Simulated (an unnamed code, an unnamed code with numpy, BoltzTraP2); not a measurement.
# CdF2: band edges, effective masses and transport, part 2 of 3

Aim: where do the bands of CdF2 have their extrema, how heavy are electrons and holes, and what Seebeck coefficient follows?

unnamed code; DFT LDA, scalar-relativistic, plane waves, PAW.

So far, gap on the ground-state mesh (eV): step 2 (a first look on a coarse mesh) 2.83; step 3 (relaxing cell and atoms, k-mesh 8×8×8, smearing width 0.02 eV) 2.99. The relaxed cell has a = 5.297 Å (conventional setting).

### Step 5. Band mesh and path

Transport needs the bands over the whole zone. They are solved at fixed density on 18×18×18 points, with empty bands.

The input, input.yaml:

```yaml
crystal:
  lattice:
    - [0.0, 2.6487099273, 2.6487099273]
    - [2.6487099273, 0.0, 2.6487099273]
    - [2.6487099273, 2.6487099273, 0.0]
  atoms:
    - { symbol: Cd, position: [0.0, 0.0, 0.0] }
    - { symbol: F, position: [0.25, 0.25, 0.25] }
    - { symbol: F, position: [0.75, 0.75, 0.75] }
kpoints:
  mp_grid: { grid: [8, 8, 8] }
  band_path:
    path:
      - [[0.0, 0.0, 0.0], [0.5, 0.0, 0.5], [0.625, 0.25, 0.625]]
      - [[0.375, 0.375, 0.75], [0.0, 0.0, 0.0], [0.5, 0.5, 0.5], [0.5, 0.25, 0.75], [0.5, 0.0, 0.5]]
    npoints: 8
hamiltonian:
  xc: lda
scf:
  occupations: { method: gaussian, width: 0.01 }
  n_extra_bands: 9
output:
  eigenvalues: true
  boltztrap: { nscf_kmesh: [18, 18, 18] }
checkpoint:
  read: start.run
  write: ck
  compress: false
  write_wavefunctions: false
  write_every: 100000
```

Command:

```bash
dft run input.yaml --threads 2 --pin off --max-ram 5120MiB --backend cpu --events-out ev --progress --plain --runs-dir out
```

Numbers of over 12 decimals in the logs are rounded to 6 here.

The program printed:

```text
[...]
Crystal: 3 atoms, lattice volume = 37.165 Å³
Basis set: ecut = 420 eV, 725 PW (Γ)
Bands: 26, of which v1, the nominal top of the filled ones, is band 17 counted from 1 (16 counted from 0)
Symmetry: 48 space group operations
[...]
k-points: 29 of 512
[...]
SCF iter   1: F=—  HF=-9706.351559 eV  |F-HF|=—  |Δ(HF+E_count)|=         —  Δρ=1.47e-7  dr2=2.51e-12  ethr=1.25e-8  ⟨swp⟩=3.0  Hψ=5379  notcnv=0
eigensolver tolerance schedule: the retry pair's looser diagonalisation over-reported the residual by 1692253.68 of it (diagonalisation noise at an unbounded share of the residual, at the tolerance the schedule requests for it); recorded, not acted on — ethr = c·dr2/N_el stays at c = 1.0e-1
[...]
SCF iter   2: F=-9706.351559 eV  HF=-9706.351559 eV  |F-HF|=7.28e-12  |Δ(HF+E_count)|=  3.27e-10  Δρ=1.79e-7  dr2=5.52e-12  ethr=1.00e-12  ⟨swp⟩=3.8  Hψ=2143  notcnv=0
SCF 1 converged in 2 iterations: F = -9706.351559 eV  dr2 = 5.52e-12
[...]
NSCF: frozen V_eff on 50 k-points
[...]
SCF converged after 2 iterations
Free energy (F): -9706.351559 eV
[...]
Internal energy: -9706.351559 eV  (E = F + TS)
E sigma→0 (E₀):  -9706.351559 eV
Fermi energy:    8.305951 eV
[...]
--- Band table (eV; the first three rows and the last of 29) ---
  k-point 0: bands = [... 13 lower, 5.6546, 6.4038, 6.4038, 6.4038, 9.8021, 19.3470, 19.3470, 19.3470, ... 5 higher]
  k-point 1: bands = [... 13 lower, 5.5612, 6.2497, 6.3949, 6.3949, 10.4165, 18.6201, 19.6036, 19.6036, ... 5 higher]
  k-point 2: bands = [... 13 lower, 5.2695, 5.6410, 6.4087, 6.4087, 11.7833, 17.4427, 20.2719, 20.2719, ... 5 higher]
  k-point 28: bands = [... 13 lower, 5.1451, 5.1451, 6.0643, 6.8097, 15.0468, 18.0058, 18.5627, 18.5627, ... 5 higher]
```

Wall time 3.4 s (2 threads of Arm Neoverse V2, shared host); peak memory 0.32 GiB.

The electronic bands at the labelled points (eV, zero at the Fermi level of the run; v1 is the highest filled band, c1 the lowest empty one):

```csv
point,v4,v3,v2,v1,c1
Γ,-2.65,-1.90,-1.90,-1.90,1.50
X,-4.65,-2.14,-1.59,-1.59,6.66
U,-3.92,-2.61,-1.92,-1.70,6.62
jump to K,-3.92,-2.61,-1.92,-1.70,6.62
Γ,-2.65,-1.90,-1.90,-1.90,1.50
L,-3.60,-3.60,-1.84,-1.84,5.83
W,-3.16,-3.16,-2.24,-1.50,6.74
X,-4.65,-2.14,-1.59,-1.59,6.66
```

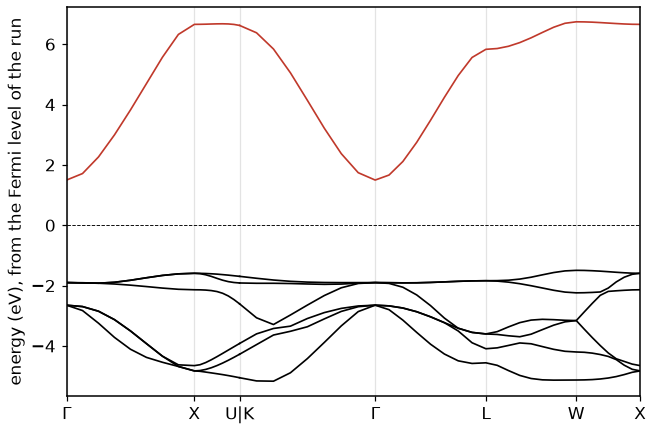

Electronic bands along the path; lines of filled and empty bands in two colours.

On this path the gap is indirect, 2.99 eV, with the valence top at W and the conduction bottom at Γ. The least direct gap is 3.40 eV.

### Step 6. Search between mesh points

An extremum need not lie on a mesh point. Small steps around each candidate give slope and curvature, and a Newton step moves towards the true extremum.

input.yaml, the sections that differ from step 5:

```yaml
kpoints:
  mp_grid: { grid: [8, 8, 8] }
output:
  eigenvalues: true
  eigenstates:
    kpoints:
      - [0.222222222, -0.5, -0.277777778]
      - [0.222222222, -0.475943739, -0.253721517]
      - [0.246278483, -0.5, -0.253721517]
      - [0.246278483, -0.475943739, -0.277777778]
      - [0.239232568, -0.482989655, -0.243757087]
      - [0.205211877, -0.482989655, -0.277777778]
      - [0.239232568, -0.465979309, -0.260767432]
      - [0.205211877, -0.5, -0.260767432]
      - [0.256242913, -0.482989655, -0.260767432]
      - [0.222222222, -0.517010345, -0.260767432]
      - [0.222222222, -0.524056261, -0.301834039]
      - [0.198165961, -0.5, -0.301834039]
      - [0.198165961, -0.524056261, -0.277777778]
      - [0.205211877, -0.517010345, -0.311798469]
      - [0.239232568, -0.517010345, -0.277777778]
      - [0.205211877, -0.534020691, -0.294788123]
      - [0.239232568, -0.5, -0.294788123]
      - [0.188201531, -0.517010345, -0.294788123]
      - [0.222222222, -0.482989655, -0.294788123]
# crystal, hamiltonian, scf, checkpoint: as in step 5
```

The program printed:

```text
[...]
Crystal: 3 atoms, lattice volume = 37.165 Å³
Basis set: ecut = 420 eV, 725 PW (Γ)
Bands: 26, of which v1, the nominal top of the filled ones, is band 17 counted from 1 (16 counted from 0)
Symmetry: 48 space group operations
[...]
k-points: 29 of 512
[...]
SCF iter   2: F=-9706.351559 eV  HF=-9706.351559 eV  |F-HF|=7.28e-12  |Δ(HF+E_count)|=  3.27e-10  Δρ=1.79e-7  dr2=5.52e-12  ethr=1.00e-12  ⟨swp⟩=3.8  Hψ=2143  notcnv=0
SCF 1 converged in 2 iterations: F = -9706.351559 eV  dr2 = 5.52e-12
[...]
SCF converged after 2 iterations
Free energy (F): -9706.351559 eV
[...]
Internal energy: -9706.351559 eV  (E = F + TS)
E sigma→0 (E₀):  -9706.351559 eV
Fermi energy:    8.305951 eV
[...]
--- Band table (eV; the first three rows and the last of 29) ---
  k-point 0: bands = [... 13 lower, 5.6546, 6.4038, 6.4038, 6.4038, 9.8021, 19.3470, 19.3470, 19.3470, ... 5 higher]
  k-point 1: bands = [... 13 lower, 5.5612, 6.2497, 6.3949, 6.3949, 10.4165, 18.6201, 19.6036, 19.6036, ... 5 higher]
  k-point 2: bands = [... 13 lower, 5.2695, 5.6410, 6.4087, 6.4087, 11.7833, 17.4427, 20.2719, 20.2719, ... 5 higher]
  k-point 28: bands = [... 13 lower, 5.1451, 5.1451, 6.0643, 6.8097, 15.0468, 18.0058, 18.5627, 18.5627, ... 5 higher]
```

The job ended after 0.9 s (2 threads; peak memory 0.27 GiB; 1.6 s of CPU time).

### Step 7. Search between mesh points

input.yaml, the sections that differ from step 6:

```yaml
output:
  eigenvalues: true
  eigenstates:
    kpoints:
      - [0.250312015, -0.5, -0.249687985]
      - [0.250312015, -0.491981246, -0.241669231]
      - [0.258330769, -0.5, -0.241669231]
      - [0.258330769, -0.491981246, -0.249687985]
      - [0.25598213, -0.494329885, -0.238347755]
      - [0.2446419, -0.494329885, -0.249687985]
      - [0.25598213, -0.48865977, -0.24401787]
      - [0.2446419, -0.5, -0.24401787]
      - [0.261652245, -0.494329885, -0.24401787]
      - [0.250312015, -0.505670115, -0.24401787]
      - [0.250312015, -0.508018754, -0.257706739]
      - [0.242293261, -0.5, -0.257706739]
      - [0.242293261, -0.508018754, -0.249687985]
      - [0.2446419, -0.505670115, -0.261028215]
      - [0.25598213, -0.505670115, -0.249687985]
      - [0.2446419, -0.51134023, -0.2553581]
      - [0.25598213, -0.5, -0.2553581]
      - [0.238971785, -0.505670115, -0.2553581]
      - [0.250312015, -0.494329885, -0.2553581]
# crystal, kpoints, hamiltonian, scf, checkpoint: as in step 6
```

The program printed:

```text
[...]
Crystal: 3 atoms, lattice volume = 37.165 Å³
Basis set: ecut = 420 eV, 725 PW (Γ)
Bands: 26, of which v1, the nominal top of the filled ones, is band 17 counted from 1 (16 counted from 0)
Symmetry: 48 space group operations
[...]
k-points: 29 of 512
[...]
--- Band table (eV; the first three rows and the last of 29) ---
  k-point 0: bands = [... 13 lower, 5.6546, 6.4038, 6.4038, 6.4038, 9.8021, 19.3470, 19.3470, 19.3470, ... 5 higher]
  k-point 1: bands = [... 13 lower, 5.5612, 6.2497, 6.3949, 6.3949, 10.4165, 18.6201, 19.6036, 19.6036, ... 5 higher]
  k-point 2: bands = [... 13 lower, 5.2695, 5.6410, 6.4087, 6.4087, 11.7833, 17.4427, 20.2719, 20.2719, ... 5 higher]
  k-point 28: bands = [... 13 lower, 5.1451, 5.1451, 6.0643, 6.8097, 15.0468, 18.0058, 18.5627, 18.5627, ... 5 higher]
[key lines of the parts left out:]
SCF converged after 2 iterations
Free energy (F): -9706.351559 eV
Fermi energy:    8.305951 eV
```

Run time: 0.9 s. Hardware: 2 threads; peak memory 0.27 GiB.

### Step 8. Curvature at the band edges

The curvature is taken from levels at small steps around each extremum, in 13 directions and at two step lengths.

input.yaml, the sections that differ from step 7:

```yaml
output:
  eigenvalues: true
  eigenstates:
    kpoints:
      - [0.0, 0.0, 0.0]
      - [0.0, 0.003372442, 0.003372442]
      - [0.003372442, 0.0, 0.003372442]
      - [0.003372442, 0.003372442, 0.0]
      - [0.002384677, 0.002384677, 0.004769354]
      - [-0.002384677, 0.002384677, 0.0]
      - [0.002384677, 0.004769354, 0.002384677]
      - [-0.002384677, 0.0, 0.002384677]
      [... 151 more points cut here ...]
# crystal, kpoints, hamiltonian, scf, checkpoint: as in step 7
```

The program printed:

```text
[...]
Crystal: 3 atoms, lattice volume = 37.165 Å³
Basis set: ecut = 420 eV, 725 PW (Γ)
Bands: 26, of which v1, the nominal top of the filled ones, is band 17 counted from 1 (16 counted from 0)
Symmetry: 48 space group operations
[...]
k-points: 29 of 512
[...]
SCF iter   2: F=-9706.351559 eV  HF=-9706.351559 eV  |F-HF|=7.28e-12  |Δ(HF+E_count)|=  3.27e-10  Δρ=1.79e-7  dr2=5.52e-12  ethr=1.00e-12  ⟨swp⟩=3.8  Hψ=2143  notcnv=0
SCF 1 converged in 2 iterations: F = -9706.351559 eV  dr2 = 5.52e-12
[...]
SCF converged after 2 iterations
Free energy (F): -9706.351559 eV
[...]
Internal energy: -9706.351559 eV  (E = F + TS)
E sigma→0 (E₀):  -9706.351559 eV
Fermi energy:    8.305951 eV
[...]
--- Band table (eV; the first three rows and the last of 29) ---
  k-point 0: bands = [... 13 lower, 5.6546, 6.4038, 6.4038, 6.4038, 9.8021, 19.3470, 19.3470, 19.3470, ... 5 higher]
  k-point 1: bands = [... 13 lower, 5.5612, 6.2497, 6.3949, 6.3949, 10.4165, 18.6201, 19.6036, 19.6036, ... 5 higher]
  k-point 2: bands = [... 13 lower, 5.2695, 5.6410, 6.4087, 6.4087, 11.7833, 17.4427, 20.2719, 20.2719, ... 5 higher]
  k-point 28: bands = [... 13 lower, 5.1451, 5.1451, 6.0643, 6.8097, 15.0468, 18.0058, 18.5627, 18.5627, ... 5 higher]
```

Elapsed: 2.5 s, on 2 threads; peak memory 0.31 GiB; 4.8 s of CPU time.

This step gave:

| Item | Value |
| --- | --- |
| gap | 2.992 eV |
| least direct gap at the extrema | 3.398 eV |

Principal masses from central differences at 0.008 and 0.03 1/Å; none where several bands meet, where no mass tensor could be fitted or where the gap at the point is too small for a parabola. Band extrema:

```csv
band,point,k1,k2,k3,valleys in the zone,degeneracy,E - E_VBM (eV),direct gap there (eV),m1 (m_e),m2 (m_e),m3 (m_e),DOS mass of one valley (m_e),conductivity mass (m_e),non-parabolicity (1/eV)
conduction,Γ,0,0,0,1,1,2.992,3.398,0.369,0.369,0.369,0.369,0.369,-
valence,W,0.25,-0.5,-0.25,6,1,0,8.237,2.17,2.17,6.47,3.12,2.79,-
valence,Γ,0,0,0,1,3,-0.4059,3.398,-,-,-,-,-,-
```

Cartesian directions of the cell. Directional masses, by row:

```csv
band,point,branch from the edge,offset from the edge (eV),m along 100 (m_e),m along 010 (m_e),m along 001 (m_e),m along 110 (m_e),m along 101 (m_e),m along 011 (m_e),m along 111 (m_e)
conduction,Γ,1,0,0.369,0.369,0.369,0.369,0.369,0.369,0.369
valence,W,1,0,2.17,6.49,2.17,3.25,2.17,3.25,2.78
valence,Γ,1,0,16.7,16.7,16.7,-,-,-,15.9
valence,Γ,2,0,5.67,5.67,5.67,5.42,5.42,5.42,15.9
valence,Γ,3,0,5.67,5.67,5.67,4.33,4.33,4.33,3.35
```

Band alignment, in eV, zero at the valence-band maximum:

```csv
,energy (eV)
conduction Γ,2.99
valence W,0.00
valence Γ,-0.41
valence Γ,-0.41
valence Γ,-0.41
```

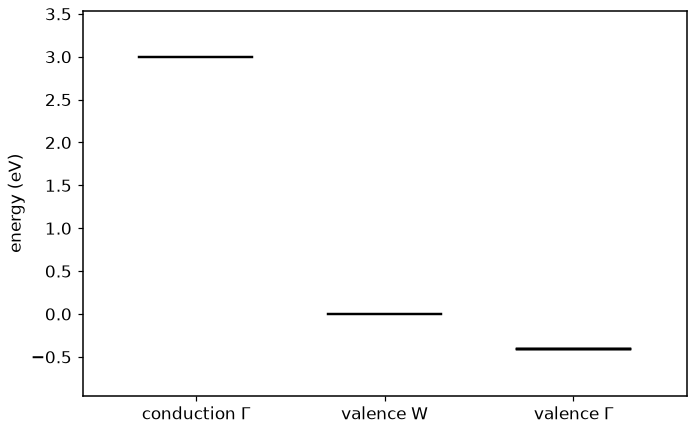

Band alignment.

The refined gap is 2.992 eV, within a few meV of the value on the ground-state mesh.

### Step 9. Boltzmann transport at constant relaxation time

Boltzmann transport with one relaxation time: doping only moves the chemical potential, and τ drops out of the Seebeck and Hall coefficients.

This step: DFT LDA, scalar-relativistic, plane waves, PAW (unnamed code with numpy post-processing).

This step gave:

```yaml
hole_density_of_states_mass_at_300_k: 11.1 m_e, all valleys
electron_density_of_states_mass_at_300_k: 0.372 m_e, all valleys; rough where light
gap_used: 2.992 eV
```

Rigid bands, constant relaxation time; rows that the mesh does not resolve are left out; x, y and z agree. Transport, by row, the first 40 of 47 rows:

```csv
T (K),"doping (cm^-3, + holes)",mu - E_VBM (eV),S x (uV/K),sigma/tau x (1/(Ω m s)),kappa_e/tau x (W/(m K s)),S² sigma/tau x (W/(m K² s)),"R_H, B along z (cm³/C)",Lorenz number (1e-8 V²/K²),conductivity mass (m_e),minority/majority carriers,mean S with tau ~ 1/DOS (uV/K)
300,-1.00e21,3.836,-12.9,5.68e19,4.16e14,9.48e9,-0.00623,2.44,0.496,3.40e-65,-4.7
300,-3.00e20,3.4,-26.4,1.97e19,1.42e14,1.37e10,-0.0208,2.4,0.43,2.40e-57,-12.9
300,-1.00e20,3.194,-52.4,7.04e18,4.89e13,1.93e10,-0.0623,2.31,0.4,2.10e-53,-29
300,-3.00e19,3.079,-106.8,2.18e18,1.40e13,2.49e10,-0.208,2.13,0.387,5.90e-51,-71.6
300,-1.00e19,3.022,-179.7,7.39e17,4.38e12,2.39e10,-0.624,1.98,0.381,1.60e-49,-139.3
300,-3.00e18,2.981,-274.5,2.24e17,1.26e12,1.68e10,-2.07,1.89,0.378,2.60e-48,-229.1
300,-1.00e18,2.949,-366.5,7.47e16,4.16e11,1.00e10,-6.21,1.85,0.377,2.70e-47,-318.9
300,-1.00e17,2.888,-563.8,7.48e15,4.13e10,2.38e9,-62.1,1.84,0.377,2.80e-45,-515
300,1.00e17,0.2363,999.5,9.15e14,4.59e9,9.14e8,53.9,1.67,3.08,2.80e-45,944.4
300,1.00e18,0.1768,801.1,9.15e15,4.59e10,5.87e9,5.39,1.67,3.08,2.80e-47,746
300,3.00e18,0.1484,706.5,2.74e16,1.38e11,1.37e10,1.8,1.67,3.08,3.20e-48,651.3
300,1.00e19,0.1172,602.8,9.15e16,4.59e11,3.32e10,0.539,1.67,3.08,2.80e-49,547.7
300,3.00e19,0.0886,508.3,2.74e17,1.38e12,7.09e10,0.179,1.67,3.08,3.10e-50,453.3
300,1.00e20,0.0568,405.2,9.12e17,4.59e12,1.50e11,0.0538,1.68,3.09,2.80e-51,350.5
300,3.00e20,0.0266,312.2,2.72e18,1.38e13,2.65e11,0.0179,1.68,3.1,2.90e-52,258.5
300,1.00e21,-0.0106,214.1,8.91e18,4.57e13,4.08e11,0.00535,1.71,3.16,2.00e-53,163.3
600,-1.00e21,3.832,-25.3,5.67e19,8.20e14,3.63e10,-0.00623,2.41,0.497,1.90e-32,-10.2
600,-3.00e20,3.394,-52.1,1.95e19,2.72e14,5.31e10,-0.0208,2.32,0.433,3.00e-28,-29
600,-1.00e20,3.183,-99,6.94e18,8.93e13,6.80e10,-0.0624,2.14,0.406,5.40e-26,-63.1
600,-3.00e19,3.055,-177.1,2.15e18,2.53e13,6.73e10,-0.208,1.97,0.394,2.10e-24,-131.4
600,-1.00e19,2.977,-262.7,7.22e17,8.19e12,4.99e10,-0.624,1.89,0.39,2.90e-23,-213.7
600,-3.00e18,2.908,-363.1,2.18e17,2.43e12,2.87e10,-2.08,1.86,0.388,3.70e-22,-312.5
600,-1.00e18,2.849,-456.8,7.26e16,8.05e11,1.52e10,-6.24,1.85,0.388,3.50e-21,-405.7
600,-1.00e17,2.728,-654.7,7.27e15,8.03e10,3.12e9,-62.4,1.84,0.388,3.50e-19,-603.4
600,1.00e17,0.5317,1076,7.42e14,5.72e9,8.59e8,60.9,1.28,3.8,3.50e-19,1031
600,1.00e18,0.4127,877.7,7.42e15,5.72e10,5.72e9,6.09,1.28,3.8,3.50e-21,832.3
600,3.00e18,0.3559,783,2.23e16,1.72e11,1.36e10,2.03,1.28,3.8,3.90e-22,737.6
600,1.00e19,0.2936,679.3,7.42e16,5.72e11,3.42e10,0.609,1.28,3.8,3.50e-23,633.9
600,3.00e19,0.2367,584.7,2.22e17,1.71e12,7.60e10,0.203,1.29,3.8,3.90e-24,539.3
600,1.00e20,0.174,481.1,7.40e17,5.71e12,1.71e11,0.061,1.29,3.81,3.50e-25,435.8
600,3.00e20,0.1161,386.8,2.21e18,1.71e13,3.30e11,0.0204,1.29,3.83,3.80e-26,342
600,1.00e21,0.05,284.3,7.23e18,5.67e13,5.84e11,0.00618,1.31,3.9,3.20e-27,240.9
900,-3.00e20,3.384,-76.6,1.93e19,3.87e14,1.13e11,-0.0208,2.22,0.437,2.10e-18,-45.1
900,-1.00e20,3.164,-137,6.83e18,1.25e14,1.28e11,-0.0625,2.04,0.413,1.10e-16,-94.3
900,-3.00e19,3.015,-224.8,2.10e18,3.61e13,1.06e11,-0.208,1.91,0.402,2.50e-15,-174.9
900,-1.00e19,2.913,-314.3,7.06e17,1.18e13,6.97e10,-0.625,1.86,0.399,2.80e-14,-262.1
900,-3.00e18,2.814,-416.2,2.12e17,3.53e12,3.68e10,-2.08,1.84,0.398,3.30e-13,-363.1
900,-1.00e18,2.727,-510.3,7.09e16,1.17e12,1.85e10,-6.25,1.84,0.398,3.10e-12,-457
900,-1.00e17,2.548,-708.5,7.09e15,1.17e11,3.56e9,-62.5,1.84,0.398,3.10e-10,-655
900,1.00e17,0.8494,1118,5.96e14,6.40e9,7.45e8,72.8,1.19,4.73,3.10e-10,-
```

Mean of the diagonal. The Seebeck coefficient by p-type doping:

```csv
p-type doping (cm^-3),300 K (μV/K),600 K (μV/K),900 K (μV/K)
1.0e17,1000,1076,1118
1.0e18,801,878,919
3.0e18,706,783,825
1.0e19,603,679,721
3.0e19,508,585,626
1.0e20,405,481,522
3.0e20,312,387,428
1.0e21,214,284,325
```

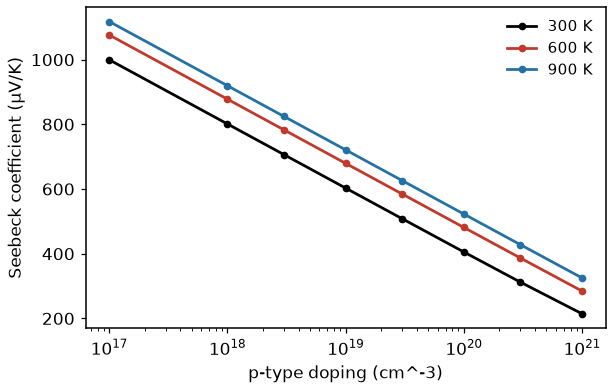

Seebeck coefficient, plotted against p-type doping.

The density of states has structure finer than the step of the table below, so its rows give means over 0.5 eV, whole bins alone (the curve runs from -1.5 to 4.48 eV). Peaks (eV: height): -0.44: 15.2.

The density of states by energy, zero at the valence-band maximum; means over each step:

```csv
energy (eV),density of states (states/eV/cell)
-1.0,1.34
-0.5,7.00
0.0,1.91
0.5,0
1.0,0
1.5,0
2.0,0
2.5,0
3.0,0.0107
3.5,0.0511
4.0,0.0882
```

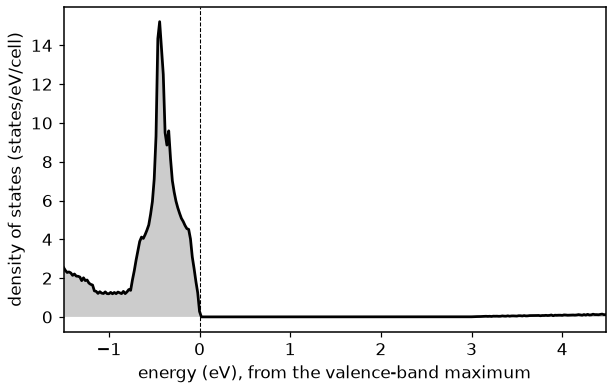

Density of states, plotted against energy.

Settings: bands on 18×18×18 points, 1247 star functions (5 a point), sums on 108×108×108; no shift of the gap.

The thermal density-of-states mass of electrons, 0.37 mₑ, agrees with 0.37 mₑ from the curvature and the valley count.

(Part 2 of 3 ends here.)

[Launcher and loader lines and one remark on files are left out of these logs.]

[Logs are printed without paths, hosts, clocks, repeated set-up lines and the standing remarks that a program may print on its own settings, such as how far it seeks lower states.]

[Hosts, paths, dates, database ids (printed as entryN), source tags and the programs' standing remarks are cut or masked in the printed files.]
